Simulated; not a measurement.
# CsPbBr₃: density of states, PBE, RPBE and r²SCAN

CsPbBr₃ in the cubic space group Pm3̄m, a = 5.870 Å. The same cell was run with PBE, RPBE and r²SCAN. Each set counts from its own valence-band top. Curves are smoothed (Gaussian, σ = 0.1 eV).

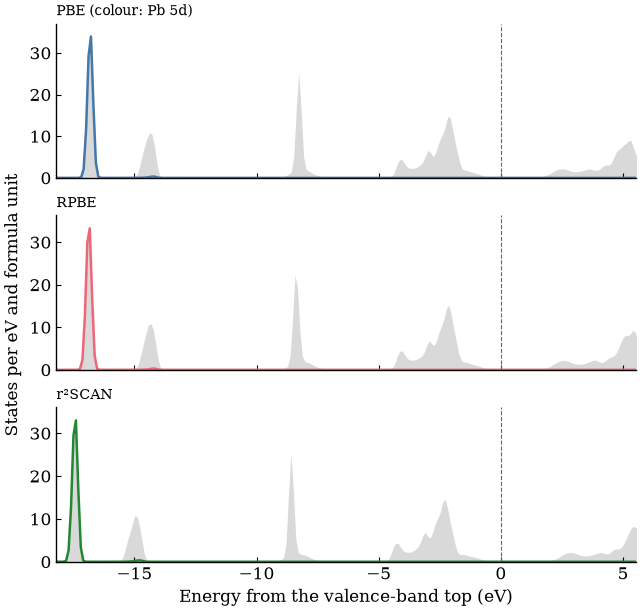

Means are taken over the group of filled bands that holds most of a shell.

```
 level  gap (eV)  mean energy of filled Pb 5d (eV)  mean energy of filled Cs 5s (eV)  mean energy of filled Br 4s (eV)
   PBE      1.52                            −16.81                            −21.48                            −14.40
  RPBE      1.62                            −16.86                            −21.53                            −14.39
r²SCAN      1.89                            −17.43                            −22.09                            −14.98
```

r²SCAN gives the widest gap, 1.89 eV, and PBE the narrowest, 1.52 eV. Counted from the valence-band top, the filled Pb 5d states lie at −16.81 eV on average with PBE and at −17.43 eV with r²SCAN.

Spin–orbit coupling is left out. It splits the 6p states of Pb by over 1 eV, which narrows such gaps, often by several tenths of an eV. The Pb 5d level splits in two as well.

Values given without a source come from calculations.

Measured cost of the runs behind these results (SCF, bands and DOS, CsPbBr3, 5 atoms, k-mesh 4×4×4, dense mesh 8×8×8), all on 2 threads of Arm Neoverse V2, shared host:

| level | cutoff | wall time |
| --- | --- | --- |
| PBE | 420 eV | 18 s |
| RPBE | 420 eV | 17 s |
| r2SCAN | 500 eV | 38 s |
